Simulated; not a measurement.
# Rb₂PtC₂: crystal structure

Rb₂PtC₂ (space group P3̄m1, No. 164), a = 5.214 Å and c = 5.164 Å. Cell and atoms were relaxed with LDA.

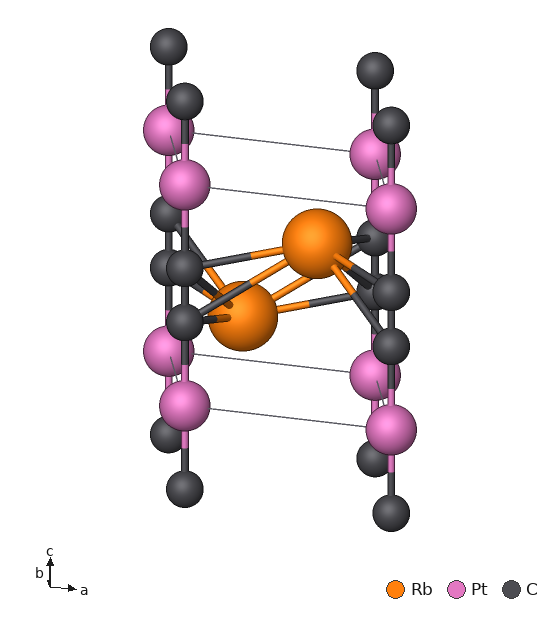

Atoms beyond the cell are drawn where they complete the neighbours of those inside.

**How many C atoms surround each Rb, and how far away?** Six C, three at 3.05 Å and three at 3.50 Å.

**How many C atoms surround each Pt, and how are they arranged?** Two C, in a straight line, 1.95 Å away.

The structure is taken as given: this run doesn't tell whether it is the form that the compound takes at room conditions.

Run time: 16 s on 2 threads of Arm Neoverse V2, shared host (cell relaxation, LDA, Rb2PtC2, 5 atoms, k-mesh 6×6×6, cutoff 420 eV).
